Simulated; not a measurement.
WS2: single-point calculation

System: WS2 (P-1, 12 atoms in the cell).
Method: DFT LDA, scalar-relativistic, plane waves, PAW, PAW set soft_1, no spin polarisation.

The structure derives from a Materials Project entry.

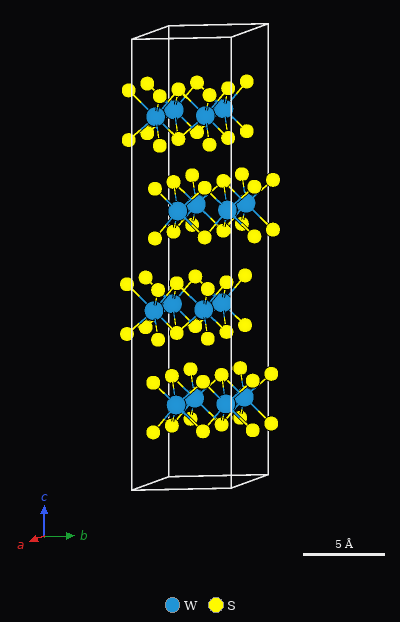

*The structure (ball-and-stick view of the 2 × 2 repeat of the cell, with the vacuum cut short, seen slightly off an axis; bonded neighbours outside the cell are drawn too).*

Near neighbours in the crystal (not all of them lie inside the picture): W has 6 S at 2.39 Å; S has 3 W at 2.39 Å.

Key numbers:

| quantity | value |
| --- | --- |
| outcome | converged |
| space group (tolerance 0.01 Å) | P-1 (2) |
| electrons treated | 104 |
| free energy | −47489.9998 eV |
| Fermi energy | 7.075 eV |
| gap on the k-point mesh | 1.00 eV |
| pressure | 0.02 GPa |
| largest force (length of the vector) | 0.015 eV/Å |
| hardware | 4 threads of Arm Neoverse N1, 98 GiB of memory available, shared host |
| wall time | 76 s (CPU time 5 min) |
| peak memory | 1.3 GiB |

Notes:

Warnings of the run: the PAW datasets were made with another functional; the exchange-correlation potential is rough where the density is thin. Spin–orbit coupling is left out, which matters for W.

Input:
```yaml
crystal:
  lattice:
    - [3.1263096192, 0.0, 0.0]
    - [-1.5631548096, 2.7074635503, 0.0]
    - [0.0, 0.0, 35.284114782]
  atoms:
    - { symbol: W, position: [0.6934627293, 0.3333333333, 0.4138173528] }
    - { symbol: W, position: [0.6028438464, 0.3333333333, 0.7584076039] }
    - { symbol: W, position: [0.3971561536, 0.6666666667, 0.2415923961] }
    - { symbol: W, position: [0.3065372707, 0.6666666667, 0.5861826472] }
    - { symbol: S, position: [0.7306398569, 0.3333333333, 0.1973791553] }
    - { symbol: S, position: [0.6404487359, 0.3333333333, 0.541901565] }
    - { symbol: S, position: [0.3606396335, 0.6666666667, 0.3695362285] }
    - { symbol: S, position: [0.2698239205, 0.6666666667, 0.7141196879] }
    - { symbol: S, position: [0.7301760795, 0.3333333333, 0.2858803121] }
    - { symbol: S, position: [0.6393603665, 0.3333333333, 0.6304637715] }
    - { symbol: S, position: [0.3595512641, 0.6666666667, 0.458098435] }
    - { symbol: S, position: [0.2693601431, 0.6666666667, 0.8026208447] }
basis:
  ecutwfc: 420
kpoints:
  mp_grid: { grid: [12, 12, 1] }
hamiltonian:
  xc: lda
  pseudopotentials: { kind: paw, paw: { folder: soft_1 } }
scf:
  occupations: { method: gaussian, width: 0.05 }
output:
  forces: true
  stress: true
  eigenvalues: true
  write_density: true
  write_potential: true
  elf: true
  volumetric_format: npy
```

Run as:
```bash
dft run input.yaml --threads 4 --pin off --max-ram 8192MiB --backend cpu --events-out ev --progress --plain --runs-dir out
```

Output:
```
Warning: [file] the record states the generating functional pbe (its physics header spells it `PBE`), which answers neither for hamiltonian.xc's functional nor for the lda family's — results may be inconsistent (PPs are generated against a specific XC)
Warning: [file] the record states the generating functional pbe (its physics header spells it `PBE`), which answers neither for hamiltonian.xc's functional nor for the lda family's — results may be inconsistent (PPs are generated against a specific XC)
Engine: dft, aarch64-unknown-linux-gnu
Pseudopotentials: kind: paw
Pseudopotential: W, paw, valence charge 14, recommended cutoff 420 eV (normal), [file]
Pseudopotential: S, paw, valence charge 6, recommended cutoff 420 eV (normal), [file]
Functional definition: SPW92
  exchange = slater_x
  correlation = pw_c
Crystal: 12 atoms, lattice volume = 298.658 Å³
Basis set: ecut = 420 eV, 5769 PW (Γ)
Bands: 64, of which v1, the nominal top of the filled ones, is band 52 counted from 1 (51 counted from 0)
Symmetry: 2 space group operations
Space group: P-1 (ITA 2), of the structure as read, at distance tolerance 6.7e-5 Å
k-points: 74 of 144
Non-local potential: W, projectors of the file, l = 0: 3, l = 1: 2, l = 2: 2, l = 3: 1
Non-local potential: S, projectors of the file, l = 0: 2, l = 1: 2, l = 2: 1
PAW form: soft (Blöchl's): semilocal exchange-correlation on the pseudo side does not see the compensation charge
PAW frozen core: W, regenerated for the run's functional, and the local potential with it (the file was generated under x = pbe(κ = 0.804, μ = 0.2195149727645171), c = pbe(β = 0.06672455060314922))
PAW frozen core: S, regenerated for the run's functional, and the local potential with it (the file was generated under x = pbe(κ = 0.804, μ = 0.2195149727645171), c = pbe(β = 0.06672455060314922))
PAW one-centre angular grid: W, 590 points (default); XC on 64 Gauss nodes
PAW one-centre angular grid: S, 110 points (default); XC on 64 Gauss nodes
Initial density: superposition of atomic densities (neutral atoms: chi_scale 0, normalization atom)
Initial wavefunctions: pseudopotential atomic-orbital guess
Functional: x = slater, c = lda
SCF iter   1: F=—  HF=-47491.791954 eV  |F-HF|=—  |Δ(HF+E_count)|=         —  Δρ=3.72e-2  dr2=4.94e0  ethr=3.10e-3  ⟨swp⟩=8.5  Hψ=24975  notcnv=0
preconditioner: auto → Resta (q_TF=auto, 2.288 Å⁻¹)  ε∞=5.3  [insulator: Δε(μ)=1.021 eV  Ē_g=8.790 eV  σ=0.050 eV  W_gap=1.00  n_scr=24 (ndim 8)  ℏωp=18.2 eV  f_vac=0.304  D(μ)=0.00/eV (n_scr^D=0)  ε∞_Penn≈5.3  vacuum switching on, ρ_ref=5.6e-3 e/Å³]
SCF iter   2: F=—  HF=-47490.402837 eV  |F-HF|=—  |Δ(HF+E_count)|=    1.39e0  Δρ=1.75e-2  dr2=1.37e0  ethr=3.10e-3  ⟨swp⟩=2.3  Hψ=7945  notcnv=0  defer=395
SCF iter   3: F=—  HF=-47490.058572 eV  |F-HF|=—  |Δ(HF+E_count)|=   3.44e-1  Δρ=7.51e-3  dr2=3.10e-1  ethr=1.31e-3  ⟨swp⟩=2.8  Hψ=7338  notcnv=0  defer=395
SCF iter   4: F=—  HF=-47490.002207 eV  |F-HF|=—  |Δ(HF+E_count)|=   5.64e-2  Δρ=2.11e-3  dr2=1.68e-2  ethr=2.98e-4  ⟨swp⟩=3.2  Hψ=8726  notcnv=0  defer=395
SCF iter   5: F=—  HF=-47489.999793 eV  |F-HF|=—  |Δ(HF+E_count)|=   2.41e-3  Δρ=3.92e-4  dr2=9.65e-4  ethr=1.61e-5  ⟨swp⟩=2.5  Hψ=7988  notcnv=0  defer=374
SCF iter   6: F=—  HF=-47490.000033 eV  |F-HF|=—  |Δ(HF+E_count)|=   2.40e-4  Δρ=2.07e-4  dr2=1.16e-3  ethr=9.28e-7  ⟨swp⟩=2.7  Hψ=7978  notcnv=0  defer=374
SCF iter   7: F=—  HF=-47489.999957 eV  |F-HF|=—  |Δ(HF+E_count)|=   7.57e-5  Δρ=7.38e-5  dr2=6.74e-5  ethr=9.28e-7  ⟨swp⟩=2.0  Hψ=5805  notcnv=0  defer=374
SCF iter   8: F=—  HF=-47489.999835 eV  |F-HF|=—  |Δ(HF+E_count)|=   1.22e-4  Δρ=2.15e-5  dr2=4.38e-6  ethr=6.48e-8  ⟨swp⟩=2.1  Hψ=6485  notcnv=0  defer=374
SCF iter   9: F=—  HF=-47489.999837 eV  |F-HF|=—  |Δ(HF+E_count)|=   1.31e-6  Δρ=8.45e-6  dr2=9.32e-7  ethr=4.21e-9  ⟨swp⟩=2.1  Hψ=7272  notcnv=0  defer=374
SCF iter  10: F=—  HF=-47489.999837 eV  |F-HF|=—  |Δ(HF+E_count)|=   7.38e-8  Δρ=7.14e-6  dr2=8.82e-7  ethr=8.96e-10  ⟨swp⟩=2.7  Hψ=7222  notcnv=0  defer=374
SCF iter  11: F=-47489.999837 eV  HF=-47489.999837 eV  |F-HF|=1.61e-8  |Δ(HF+E_count)|=   7.94e-8  Δρ=1.62e-6  dr2=2.23e-8  ethr=9.62e-11  ⟨swp⟩=19.9  Hψ=44903  notcnv=0
SCF 1 converged in 11 iterations: F = -47489.999837 eV  dr2 = 2.23e-8
  greatest PAW one-centre occupation: 0.999 electrons in one spin orbital (limit 2), on the W atom at site 2 (counted from 0), in its partial waves of l = 0
```

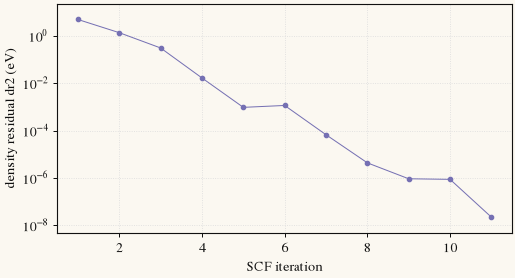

*Convergence of the self-consistent field: density residual dr2 against the SCF iteration.*

The residual falls almost steadily, with no more than small rises.

```
WARN: The output density's exchange-correlation potential varies sharply where the density is thin. Do not read a vacuum level from v_tot or v_xc, or from such a field of the output density. On a cell that repeats whose density bears no net charge and no dipole along the vacuum's axis use v_es (v_loc + v_h of the components); under efield.dipole_correction with no amplitude use v_es + v_field, which holds any external_charges[].barrier, or the levels of the report's work_function block, which leave it out; under a non-zero efield.amplitude the vacuum is tilted and has no level; on a cell that repeats and bears such a dipole with no correction it is tilted too, and efield.dipole_correction with no amplitude gives each side of its ramp a level where efield: is served; in a cell that repeats whose density bears a net charge (total_charge, or a fill off its count) it is curved and has none; of a slab under crystal.periodic whose density bears no net charge use v_es, which has a level on each side, short of where the two are joined; of another it falls or rises all the way out and has none; of a slab beside external_charges read slab_vacuum_level instead, which it has where they leave it neutral. The grid or the basis barely resolves most such structure, and the values can differ between equally converged runs; as a rule a tighter scf.convergence.dr2_threshold does not remove it. Where the density itself ripples (under the LDA too) a higher basis.ecutwfc lessens it. The files hold the spikes' plane waves up to the density's cutoff. Files: v_tot_of_output_density and the like, and their columns of v_z.tsv (output.write_potential); v_xc_of_output_density and the like, and their columns of v_comp_z.tsv (output.write_potential_components). Measured: with its Gaussian average of σ = 0.25 Å subtracted twice, the exchange-correlation potential is over 0.1 eV at 72 of the grid points where the equally averaged density (valence and model cores) is under 1e-3 e/Å³, and 0.199 eV at the most among them, at an averaged density of 1.1e-5 e/Å³. The input density's (outcome.potential() and, of a run that writes arrays, v_tot and v_xc) is over 0.1 eV, so measured, at 72 points of its own thin density, 0.199 eV at the most. See output.write_potential in the manual, Limitations
SCF converged after 11 iterations
Free energy (F): -47489.999837 eV
Harris-Foulkes:  -47489.999837 eV  (|F-HF|=1.61e-8)
Internal energy: -47489.999837 eV  (E = F + TS)
E sigma→0 (E₀):  -47489.999837 eV
Fermi energy:    7.075175 eV
--- Per-component energies (eV) ---
  E_band       = -1279.224747
  E_kinetic    = 2552.936775
  E_local      = -77606.995227  (includes V_loc(G=0)·N_el)
  E_nonlocal   = 207.871854
  E_hartree    = 37958.566709
  E_xc         = -1775.707604
  E_vxc        = -1598.241598  (∫ρ·V_xc dr)
  E_paw        = -37913.711120  (= ΣΔE_a)
  E_vpaw       = -751.937307  (= ΣTr[D̂ρ^β])
  E_aug_tail   = 0.000605  (compensation charges beyond the density's cutoff)
  E_ewald      = 29084.679592
  E_core_change = 2.358579  (= ΣΔE_core)
  E_smearing   = -0.000000  (= −TS)
  E_closure    = 0.000000  (closes the sum)
  Σ components = -47489.999837   (vs F -47489.999837, Δ=0.00e0)
--- Forces (eV/Å), atoms counted from 1 ---
  atom   1  W     -0.00630150     0.00130081     0.00019331
  atom   2  W      0.01521740     0.00043235    -0.00037882
  atom   3  W     -0.01521740    -0.00043235     0.00037882
  atom   4  W      0.00630150    -0.00130081    -0.00019331
  atom   5  S     -0.00302441    -0.00001430    -0.00091944
  atom   6  S      0.00085003    -0.00284751     0.00606162
  atom   7  S     -0.00137454     0.00141377     0.00320650
  atom   8  S      0.00239259     0.00137611     0.00213044
  atom   9  S     -0.00239259    -0.00137611    -0.00213044
  atom  10  S      0.00137454    -0.00141377    -0.00320650
  atom  11  S     -0.00085003     0.00284751    -0.00606162
  atom  12  S      0.00302441     0.00001430     0.00091944
  max |Σ_I F_I| component: 4.34e-19 eV/Å
--- Stress (GPa, compression-positive) ---
        0.024184       0.001317       0.231613
        0.001317       0.029944      -0.000197
        0.231613      -0.000197       0.019168
  P = ⅓ Tr σ = 0.0244 GPa (0.244 kbar)
--- Band table (eV; the first three rows and the last of 74) ---
  k-point 0: bands = ["-67.8930", "-67.8930", "-67.8885", "-67.8885", "-32.1903", "-32.1902", "-32.1864", "-32.1864", "-31.9704", "-31.9704", "-31.9703", "-31.9703", "-31.9659", "-31.9659", "-31.9658", "-31.9658", "-9.1332", "-9.0653", "-8.9793", "-8.9131", "-7.4982", "-7.3532", "-7.1924", "-7.0784", "-1.1443", "-0.8656", "-0.4976", "-0.1824", "2.7920", "3.0587", "3.0598", "3.0620", "3.0658", "3.0683", "3.0701", "3.0714", "3.0717", "3.3249", "4.0151", "4.3481", "4.3491", "4.3633", "4.3673", "4.3820", "4.3875", "4.3966", "4.3973", "4.7329", "5.4252", "5.9621", "6.3533", "6.5769", "8.9354", "8.9383", "8.9524", "8.9687", "8.9776", "8.9783", "8.9783", "8.9784", "9.0711", "9.0794", "9.1264", "9.1457"]
  k-point 1: bands = ["-67.8916", "-67.8916", "-67.8870", "-67.8870", "-32.1851", "-32.1851", "-32.1812", "-32.1812", "-31.9986", "-31.9986", "-31.9941", "-31.9941", "-31.9769", "-31.9769", "-31.9724", "-31.9724", "-9.0090", "-8.9412", "-8.8550", "-8.7885", "-7.4462", "-7.3050", "-7.1492", "-7.0393", "-0.9989", "-0.7235", "-0.3563", "-0.0380", "2.5967", "2.7455", "2.7532", "2.7621", "2.7669", "3.0596", "3.1803", "3.1866", "3.1936", "3.1976", "3.5436", "3.8095", "4.1531", "4.1713", "4.1921", "4.2053", "4.4165", "4.4598", "4.6148", "5.0034", "5.4360", "5.9035", "6.2025", "6.3595", "8.8474", "8.8503", "8.8566", "8.8652", "8.8689", "8.8972", "8.9318", "8.9475", "8.9627", "8.9937", "9.0672", "9.1300"]
  k-point 2: bands = ["-67.8875", "-67.8875", "-67.8830", "-67.8830", "-32.1710", "-32.1710", "-32.1671", "-32.1671", "-32.0750", "-32.0750", "-32.0706", "-32.0706", "-31.9946", "-31.9946", "-31.9901", "-31.9901", "-8.6538", "-8.5869", "-8.5011", "-8.4344", "-7.2979", "-7.1676", "-7.0267", "-6.9289", "-0.6049", "-0.3431", "0.0157", "0.3382", "2.0185", "2.0328", "2.0476", "2.0761", "2.1640", "2.5176", "2.8378", "3.0105", "3.5120", "3.5225", "3.5360", "3.5456", "3.7019", "3.7238", "3.7475", "3.7619", "4.3084", "4.4200", "4.6560", "4.9998", "5.3444", "5.5790", "5.6960", "5.7377", "8.2111", "8.3411", "8.5330", "8.6771", "8.7193", "8.7476", "8.8046", "8.8369", "8.9007", "8.9752", "9.0479", "9.0931"]
  k-point 73: bands = ["-67.8710", "-67.8710", "-67.8665", "-67.8665", "-32.3786", "-32.3786", "-32.3743", "-32.3743", "-32.1129", "-32.1129", "-32.1089", "-32.1089", "-32.0664", "-32.0664", "-32.0620", "-32.0620", "-6.7351", "-6.7167", "-6.6561", "-6.6307", "-6.5141", "-6.4925", "-6.4395", "-6.4336", "-0.9113", "-0.8230", "-0.7163", "-0.6375", "0.4153", "0.4881", "0.5575", "0.6473", "1.1056", "1.3170", "1.5615", "1.6946", "2.4315", "2.4573", "2.4883", "2.5092", "3.5649", "3.7478", "3.7512", "3.8368", "4.6964", "4.7597", "4.8363", "4.8823", "4.8883", "4.9864", "4.9997", "5.0560", "8.9767", "8.9904", "9.0076", "9.0191", "9.2406", "9.3391", "9.4880", "9.5459", "9.7353", "9.9297", "10.1328", "10.4416"]
```

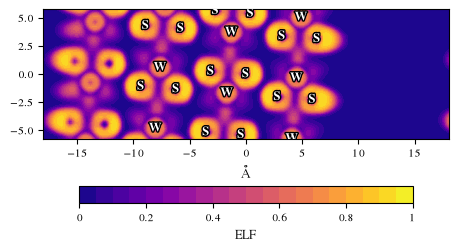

*Electron localisation function on the (111) plane of the conventional cell.*

The section cuts through W and S sites. W–S (2.39 Å): the ELF is about 0.45 at the midpoint. The strong features right at W lie inside the PAW spheres (semicore, d or f shells) and say nothing about bonding. In a PAW calculation such maps are meaningful between the atoms, not at the nuclei.

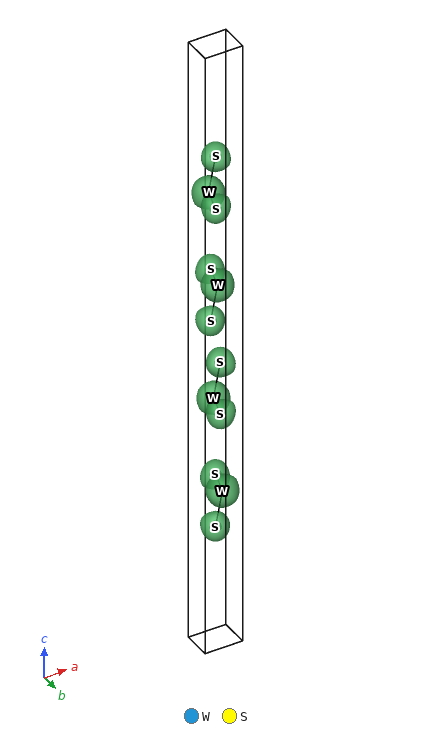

*Isosurface of the valence charge density (pseudo) at 0.8 e/Å³ (green), seen at an oblique angle. Sticks mark near contacts. The outline is the cell set on symmetry axes.*

At this value the density breaks into separate islands; it holds about 55 % of the electrons treated as valence (semicore included). It is pinched off along the W–S (2.39 Å) contacts. On the grid the lowest density along these lines, outside the cores, is 0.66 e/Å³ (W–S, 2.39 Å).
